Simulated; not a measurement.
# Atoms in SnTe

SnTe (space group P6₃/mmc, No. 194), with a = 4.304 Å and c = 7.843 Å. Cell and atoms were relaxed with PBEsol.

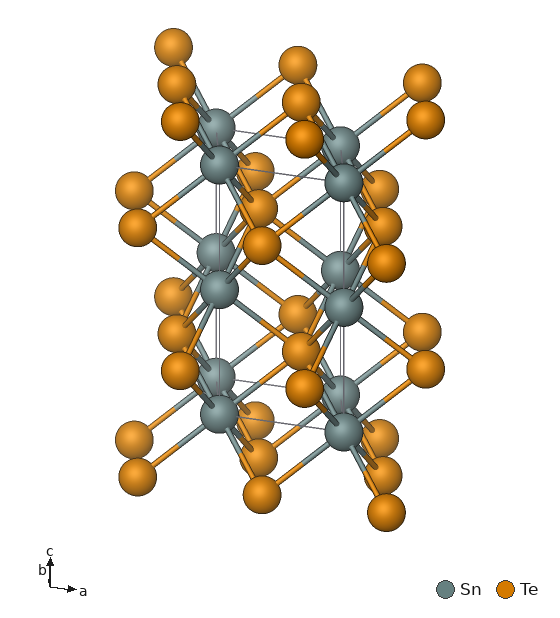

Thin lines mark the conventional cell. Atoms beyond the cell are drawn where they complete the neighbours of those inside.

## Exercises

1. By how many Te atoms is Sn surrounded, and in which shape?
2. And seen from Te: to which atoms is it bound?
3. Which formula do these two numbers give?

## Answers

1. Six Te, at the corners of an octahedron, 3.17 Å away.
2. To six Sn.
3. Each Sn has 6 bonds to Te and each Te has 6 to Sn, so there is 6/6 = 1 Te for each Sn: SnTe.

SnTe normally takes another structure (Fm3̄m).

Run time: 13 s on 4 threads of Intel Xeon 6975P-C (Granite Rapids), shared host (cell relaxation, PBEsol, SnTe, 4 atoms, k-mesh 12×12×6, cutoff 420 eV).
